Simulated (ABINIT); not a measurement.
# RbBr (Fm-3m): G0W0 with ABINIT, start to end, part 2 of 2

Aim: the G0W0 gap of RbBr (Fm-3m) on PBE, step by step.

ABINIT 10.8.3; PBE and many-body steps on it, plane waves. Known limits of the many-body steps: not at the basis limit; no spin-orbit coupling.

So far. Step 2 (Ground state): The gap is direct, at Γ. Step 3 (Bands along the symmetry lines): The gap is 4.364 eV, as in the run before at this level.

The database entry behind the starting cell differs from later determinations by our own check (about 0.5 % short), so it need not match the best structure at ambient conditions.

## (4) Empty states on the mesh, 4×4×4 mesh, 69 bands

Level of this step: DFT, PBE, plane waves, norm-conserving pseudopotentials (ABINIT).

The sums over transitions need many empty states on a uniform mesh; this step solves for them.

File run.abi:

```
acell 3*1.0 Angstrom
rprim 
  0.000000000000 3.427000000000 3.427000000000
  3.427000000000 0.000000000000 3.427000000000
  3.427000000000 3.427000000000 -0.000000000000
ntypat 2
znucl 37 35
natom 2
typat 1 2
xred 
  0.000000000000 0.000000000000 0.000000000000
  0.500000000000 0.500000000000 0.500000000000
pp_dirpath "pseudos"
pseudos "Rb.upf, Br.upf"
ecut 19
ngkpt 4 4 4
nshiftk 1
shiftk 0 0 0
kptopt 1
chksymbreak 0
irdden 1
istwfk *1
nband 69
prtvol 0
optdriver 6
gwr_task "HDIAGO"
paral_kgb 0
occopt 1
indata_prefix "in"
outdata_prefix "out"
tmpdata_prefix "tmp"
```

Command:

```console
OMP_NUM_THREADS=1 mpirun -n 4 abinit run.abi > log
```

Numbers of over 12 decimals in the logs are rounded to 6 here.

The program printed:

```text
[banner, memory and clock lines left out]
.Version 10.8.3 of ABINIT. v10.8.2 released Aug 2026.

 Symmetries : space group Fm -3 m (#225); Bravais cF (face-center cubic)
[... echo of the input left out ...]
== DATASET  1 ==================================================================
-   mpi_nproc: 4, omp_nthreads: 1 (-1 if OMP is not activated)

--- !DatasetInfo
iteration_state: {dtset: 1, }
dimensions: {natom: 2, nkpt: 8, mband: 69, nsppol: 1, nspinor: 1, nspden: 1, mpw: 2180, }
cutoff_energies: {ecut:  19.0, pawecutdg:  -1.0, }
electrons: {nelect:   1.60000000E+01, charge:   0.00000000E+00, occopt:   1.00000000E+00, tsmear:   1.00000000E-02, }

.Using double precision arithmetic; gwpc =  8

- Reading GS density from: in_DEN

--- Pseudopotential description ------------------------------------------------
- Rb Generated using ONCVPSP code by D. R. Hamann
- 37.00000   9.00000  171031                  znucl, zion, pspdat
12 -101130 2 -1 2308                          pspcod,pspxc,lmax,lloc,mmax
     nproj     2     2     2
  pspatm : epsatm=   34.45470878
         --- l  ekb(1:nproj) -->
             0    8.246201   -0.469081
             1    3.243116   -0.369397
             2   -1.026759    0.985281
 pspatm: atomic psp has been read  and splines computed

- Br Generated using ONCVPSP code by D. R. Hamann
- 35.00000   7.00000  171031                  znucl, zion, pspdat
12 -101130 2 -1 1098                          pspcod,pspxc,lmax,lloc,mmax
     nproj     2     2     2
  pspatm : epsatm=   11.64859065
         --- l  ekb(1:nproj) -->
             0    8.455549    0.878460
             1    5.292495    0.880691
             2    2.589748    0.385882
 pspatm: atomic psp has been read  and splines computed

   7.37652791E+02                                ecore*ucvol(ha*bohr**3)

 Total charge density [el/Bohr^3]
)     Maximum=    3.1531E-01  at reduced coord.    0.1111    0.8889    0.9722
)     Minimum=    6.3750E-04  at reduced coord.    0.2500    0.2500    0.2500
   Integrated=    1.6000E+01

 === KS gaps after direct diagonalization ===
 Direct band gap semiconductor
 Fundamental gap:     4.364 (eV)
   VBM:    -1.042 (eV) at k: [ 0.0000E+00,  0.0000E+00,  0.0000E+00]
   CBM:     3.322 (eV) at k: [ 0.0000E+00,  0.0000E+00,  0.0000E+00]
 Direct gap:         4.364 (eV) at k: [ 0.0000E+00,  0.0000E+00,  0.0000E+00]

== END DATASET(S) ==============================================================

 -outvars: echo values of variables after computation  --------
           etotal      0.0000000000E+00
            nband          69
             nkpt           8
          spgroup         225
 [... the other variables as echoed above ...]

 Calculation completed.
```

The job ended after 14 s (4 MPI ranks of Arm Neoverse V2, shared host; peak memory 1.3 GiB; 57 s of CPU time).

Numbers from this step:

```
gap                                                           : 4.364 eV
k of the valence top                                          : 0, 0, 0
k of the conduction bottom                                    : 0, 0, 0
least direct gap                                              : 4.364 eV
k points computed                                             : 8
lowest point of the top converged band, above the valence top : 38.05 eV
```

On this mesh the gap is 4.364 eV.

## (5) Screening, 4×4×4 mesh, 61 bands, screening to 106.1 eV

The RPA dielectric matrix is built and inverted for each q.

This step: RPA screening on PBE, plane waves, norm-conserving pseudopotentials.

run.abi: that of step 4 with these lines changed.

```diff
@@ -20,10 +20,11 @@
 chksymbreak 0
-irdden 1
 istwfk *1
-nband 69
-prtvol 0
-optdriver 6
-gwr_task "HDIAGO"
-paral_kgb 0
 occopt 1
+irdwfk 1
+optdriver 3
+nband 61
+ecuteps 3.9
+inclvkb 2
+awtr 1
+symchi 1
 indata_prefix "in"
```

The program printed:

```text
.Version 10.8.3 of ABINIT. v10.8.2 released Aug 2026.

 Symmetries : space group Fm -3 m (#225); Bravais cF (face-center cubic)
[... echo of the input left out ...]
== DATASET  1 ==================================================================
-   mpi_nproc: 4, omp_nthreads: 1 (-1 if OMP is not activated)

--- !DatasetInfo
iteration_state: {dtset: 1, }
dimensions: {natom: 2, nkpt: 8, mband: 61, nsppol: 1, nspinor: 1, nspden: 1, mpw: 2180, }
cutoff_energies: {ecut:  19.0, pawecutdg:  -1.0, }
electrons: {nelect:   1.60000000E+01, charge:   0.00000000E+00, occopt:   1.00000000E+00, tsmear:   1.00000000E-02, }

 SCREENING: Calculation of the susceptibility and dielectric matrices

 Based on a program developped by R.W. Godby, V. Olevano, G. Onida, and L. Reining.
 Incorporated in ABINIT by V. Olevano, G.-M. Rignanese, and M. Torrent.
.Using double precision arithmetic ; gwpc =  8

[... cell and pseudopotentials left out ...]
--------------------------------------------------------------------------------

 ==== K-mesh for the wavefunctions ====
 Number of points in the irreducible wedge :     8
[... list of points left out ...]
 Together with 48 symmetry operations and time-reversal symmetry
 yields    64 points in the full Brillouin Zone.

 ==== Q-mesh for the screening function ====
 Number of points in the irreducible wedge :     8
[... list of points left out ...]
 Together with 48 symmetry operations and time-reversal symmetry
 yields    64 points in the full Brillouin Zone.

 setmesh: FFT mesh size selected  =    25x   25x   25
          total number of points  =        15625

 vcoul_init : cutoff-mode = AUXILIARY_FUNCTION
 q-points for optical limit:   1
     1)      0.000010    0.000020    0.000030

- screening: taking advantage of time-reversal symmetry
- Maximum band index for partially occupied states nbvw = 8
- Remaining bands to be divided among processors   nbcw = 53
- Number of bands treated by each node ~13

 Number of electrons calculated from density =   16.0000; Expected =   16.0000
 average of density, n =  0.029454
 r_s =    2.0087
 omega_plasma =   16.5551 [eV]

 calculating chi0 at frequencies [eV] :
  1    0.000000E+00    0.000000E+00
  2    0.000000E+00    1.655507E+01

--------------------------------------------------------------------------------
  q-point number  1        q = ( 0.000000, 0.000000, 0.000000) [r.l.u.]
--------------------------------------------------------------------------------
[... chi0 elements left out ...]
 For q-point:  0.000010 0.000020 0.000030
  dielectric constant =   2.3651
  dielectric constant without local fields =   2.8418

  Average fulfillment of the sum rule on Im[epsilon] for q-point    1 :     70.13  [%]
[... wings left out ...]
  q-point number  2        q = ( 0.250000, 0.000000, 0.000000) [r.l.u.]
--------------------------------------------------------------------------------
[... chi0 elements left out ...]
  Average fulfillment of the sum rule on Im[epsilon] for q-point    2 :     86.54  [%]

 [... 6 further q-points ...]
```

Run time: 6.3 s. Hardware: 4 MPI ranks; peak memory 0.53 GiB; 25 s of CPU time.

Numbers from this step:

| Item | Value |
| --- | --- |
| ε∞ with local fields, on this mesh, along the program's q direction | 2.365 |
| the same without local fields | 2.842 |
| plasma frequency | 16.56 eV |
| plane waves in the screening matrix | 181 |

Local fields lower ε∞ by 17 %.

## (6) Self-energy, 4×4×4 mesh, 61 bands, screening to 106.1 eV

The self-energy is evaluated for the states that the input lists, and the levels follow from it, in one-shot runs by the linearised quasiparticle equation.

This step: G0W0 on PBE, plane waves, norm-conserving pseudopotentials.

run.abi: that of step 5 with these lines changed.

```diff
@@ -23,8 +23,15 @@
 irdwfk 1
-optdriver 3
+optdriver 4
 nband 61
+gwcalctyp 0
+ecutsigx 19
+symsigma 1
+nkptgw 1
+kptgw 
+  0.0000000000 0.0000000000 0.0000000000
+bdgw 
+  6 12
 ecuteps 3.9
-inclvkb 2
-awtr 1
-symchi 1
+irdscr 1
+ppmodel 1
 indata_prefix "in"
```

The program printed:

```text
.Version 10.8.3 of ABINIT. v10.8.2 released Aug 2026.

 Symmetries : space group Fm -3 m (#225); Bravais cF (face-center cubic)
[... echo of the input left out ...]
== DATASET  1 ==================================================================
-   mpi_nproc: 4, omp_nthreads: 1 (-1 if OMP is not activated)

--- !DatasetInfo
iteration_state: {dtset: 1, }
dimensions: {natom: 2, nkpt: 8, mband: 61, nsppol: 1, nspinor: 1, nspden: 1, mpw: 2180, }
cutoff_energies: {ecut:  19.0, pawecutdg:  -1.0, }
electrons: {nelect:   1.60000000E+01, charge:   0.00000000E+00, occopt:   1.00000000E+00, tsmear:   1.00000000E-02, }

 SIGMA: Calculation of the GW corrections

 Based on a program developped by R.W. Godby, V. Olevano, G. Onida, and L. Reining.
 Incorporated in ABINIT by V. Olevano, G.-M. Rignanese, and M. Torrent.
.Using double precision arithmetic ; gwpc =  8

[... cell and pseudopotentials left out ...]
--------------------------------------------------------------------------------

 ==== K-mesh for the wavefunctions ====
 Number of points in the irreducible wedge :     8
[... list of points left out ...]
 Together with 48 symmetry operations and time-reversal symmetry
 yields    64 points in the full Brillouin Zone.

 ==== Q-mesh for screening function ====
 Number of points in the irreducible wedge :     8
[... list of points left out ...]
 Together with 48 symmetry operations and time-reversal symmetry
 yields    64 points in the full Brillouin Zone.

 vcoul_init : cutoff-mode = AUXILIARY_FUNCTION
 q-points for optical limit:   1
     1)      0.000010    0.000020    0.000030
 setmesh: FFT mesh size selected  =    36x   36x   36
          total number of points  =        46656

 Number of electrons calculated from density =   16.0000; Expected =   16.0000
 average of density, n =  0.029454
 r_s =    2.0087
 omega_plasma =   16.5551 [eV]

 === KS Band Gaps ===
  >>>> For spin  1
   Minimum direct gap =   4.3636 [eV], located at k-point      :   0.0000  0.0000  0.0000
   Fundamental gap    =   4.3636 [eV], Top of valence bands at :   0.0000  0.0000  0.0000
                                       Bottom of conduction at :   0.0000  0.0000  0.0000
 SIGMA fundamental parameters:
 PLASMON POLE MODEL  1
 number of plane-waves for SigmaX                 2109
 number of plane-waves for SigmaC and W            181
 number of plane-waves for wavefunctions          2109
 number of bands                                    61
 number of independent spin polarizations            1
 number of spinorial components                      1
 number of k-points in IBZ                           8
 number of q-points in IBZ                           8
 number of symmetry operations                      48
 number of k-points in BZ                           64
 number of q-points in BZ                           64
 number of frequencies for dSigma/dE                 9
 frequency step for dSigma/dE [eV]                0.25
 number of omega for Sigma on real axis              0
 max omega for Sigma on real axis  [eV]           0.00
 zcut for avoiding poles [eV]                     0.10

 EPSILON^-1 parameters (SCR file):
 dimension of the eps^-1 matrix on file            181
 dimension of the eps^-1 matrix used               181
 number of plane-waves for wavefunctions          2109
 number of bands                                    61
 number of q-points in IBZ                           8
 number of frequencies                               2
 number of real frequencies                          1
 number of imag frequencies                          1

 matrix elements of self-energy operator (all in [eV])

 Perturbative Calculation

--- !SelfEnergy_ee
iteration_state: {dtset: 1, }
kpoint     : [   0.000,    0.000,    0.000, ]
spin       : 1
KS_gap     :    4.364
QP_gap     :    6.539
Delta_QP_KS:    2.175
data: !SigmaeeData |
     Band     E0 <VxcDFT>   SigX SigC(E0)      Z dSigC/dE  Sig(E)    E-E0       E
        6  -1.042 -12.668 -16.491   2.062   0.817  -0.224 -14.107  -1.438  -2.480
        7  -1.042 -12.668 -16.491   2.062   0.817  -0.224 -14.107  -1.438  -2.480
        8  -1.042 -12.668 -16.491   2.062   0.817  -0.224 -14.107  -1.438  -2.480
        9   3.322  -6.375  -2.894  -2.634   0.870  -0.150  -5.638   0.737   4.059
       10   6.243  -7.381  -3.248  -2.649   0.865  -0.155  -6.097   1.284   7.527
       11   6.243  -7.381  -3.248  -2.649   0.865  -0.155  -6.097   1.284   7.527
       12   6.243  -7.381  -3.248  -2.649   0.865  -0.155  -6.097   1.284   7.527

== END DATASET(S) ==============================================================
================================================================================

 -outvars: echo values of variables after computation  --------
           etotal      0.0000000000E+00
            nband          61
             nkpt           8
          spgroup         225
 [... the other variables as echoed above ...]

 Calculation completed.
```

It took 3.2 s on 4 MPI ranks; peak memory 0.54 GiB; 12 s of CPU time.

Numbers from this step:

- G0W0 gap on the points computed: 6.539 eV
- starting gap on the mesh: 4.364 eV
- k of the valence top: 0, 0, 0
- k of the conduction bottom: 0, 0, 0
- Z at the valence top: 0.817
- Z at the conduction bottom: 0.87
- least direct G0W0 gap on the computed points: 6.539 eV

The gap on the mesh goes from 4.36 eV to 6.54 eV, a correction of +2.18 eV.

Limits: finite bands, cutoff and mesh; no spin-orbit coupling. v1 is the top filled band, c1 the lowest empty one. The levels before and after the correction (eV, zero at the valence-band top of each column):

```tsv
	conduction bottom	valence top
Kohn-Sham	4.36	0.00
G0W0	6.54	0.00
```

```tsv
	level	energy (eV)
Kohn-Sham	Γ v3-v1	0.000
Kohn-Sham	Γ c1	4.364
Kohn-Sham	Γ c2-c4	7.285
G0W0	Γ v3-v1	0.000
G0W0	Γ c1	6.539
G0W0	Γ c2-c4	10.007
```

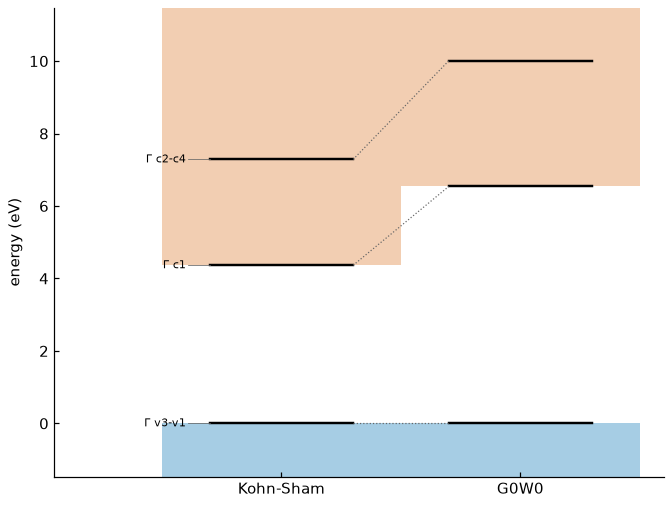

Levels before and after the correction. Shaded: valence and conduction bands.

## (7) Where the time went

Times are wall times on 4 MPI ranks of Arm Neoverse V2, shared host, good to a factor of about two.

```tsv
step	time	share	memory (GiB)
ground state	4.4 s	13 %	0.31
bands along the symmetry lines	6.7 s	19 %	0.31
empty states on the mesh	14 s	41 %	1.3
screening	6.3 s	18 %	0.53
self-energy	3.2 s	9 %	0.54
```

## (8) What came out

| Item | Value |
| --- | --- |
| PBE gap | 4.36 eV, direct |
| G0W0 gap on the mesh | 6.54 eV |
| GW settings | 4×4×4 mesh, 61 bands, screening to 106.1 eV, Godby-Needs plasmon pole |
| known limits | not at the basis limit; no spin-orbit coupling |

**Reading.** G0W0 moves the gap on the mesh from 4.36 eV to 6.54 eV (+2.18 eV), with Z of 0.82 and 0.87 at the edges. Local fields lower the RPA ε∞ on this mesh from 2.84 to 2.37. Only 1 of the mesh's irreducible points was corrected, so a valley elsewhere could overtake. The dearest step here is «empty states on the mesh». Bands and cutoff are finite, so the gap is not at the basis limit. The miss can reach some tenths of an eV and take either sign; the mesh is an error of its own. In the G0W0 run levels were corrected at 1 k point alone, so a gap called «on the mesh» is the least over those, and an edge elsewhere would be missed. The many-body steps are scalar-relativistic: spin-orbit coupling is not in them.

[Paths, hosts, dates, memory and timing lines, banners, echoed tables and standing remarks are left out of the program output.]

[Logs are printed without paths, hosts, clocks, repeated set-up lines and the standing remarks that a program may print on its own settings, such as how far it seeks lower states.]

[Runs of the session that timed out or met a known fault of the program may be left out.]

[Hosts, paths, dates, database ids (printed as entryN), source tags and the programs' standing remarks are cut or masked in the printed files.]

[G0W0 gaps are taken among the corrected bands and points alone; a level outside them can change the order at an edge.]

[Where the unnamed code stands beside ABINIT at settings called matched, ABINIT's density can come from a denser mesh and the files from another edition; pairs whose starting gaps differed by over 0.03 eV were left out, so agreement reads better than it is.]
